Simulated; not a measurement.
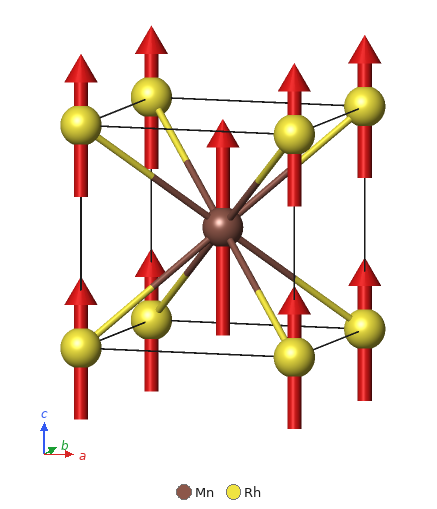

Shown here is a ball-and-stick view of the crystal, taken slightly off an axis. Atoms at the boundary of the simulation cell (the box) are drawn once for each face, edge or corner they touch. Arrows are the site magnetic moments above 0.25 μB; longer means larger, and red and blue are up and down (without spin-orbit coupling the axis itself is arbitrary).

This is the state reached for MnRh. The calculation: unnamed code, DFT PBE, scalar-relativistic, plane waves, PAW, with plane waves up to 420 eV, k-grid 14×14×14, Gaussian smearing of 0.1 eV, collinear spins.

Q: What is the magnetic arrangement?

A: Ferromagnetic (within this cell). Site moments: 1 Mn +3.5 μB and 1 Rh +0.5 μB. The net spin moment of the whole cell is 4.1 μB.

Provenance: a structure listed in the Materials Project, with elements exchanged, so it need not be a known form of the compound. Atoms and cell were optimised with DFT PBE, scalar-relativistic, plane waves, PAW.

Cost: the PBE cell relaxation behind this (2 atoms in its input) took 61 s of wall time on one thread (processor not recorded). Command: `dft run input.yaml --threads 1 --pin off --max-ram 1331MiB --backend cpu --events-out ev --progress --plain --runs-dir out`. The program was a development build.
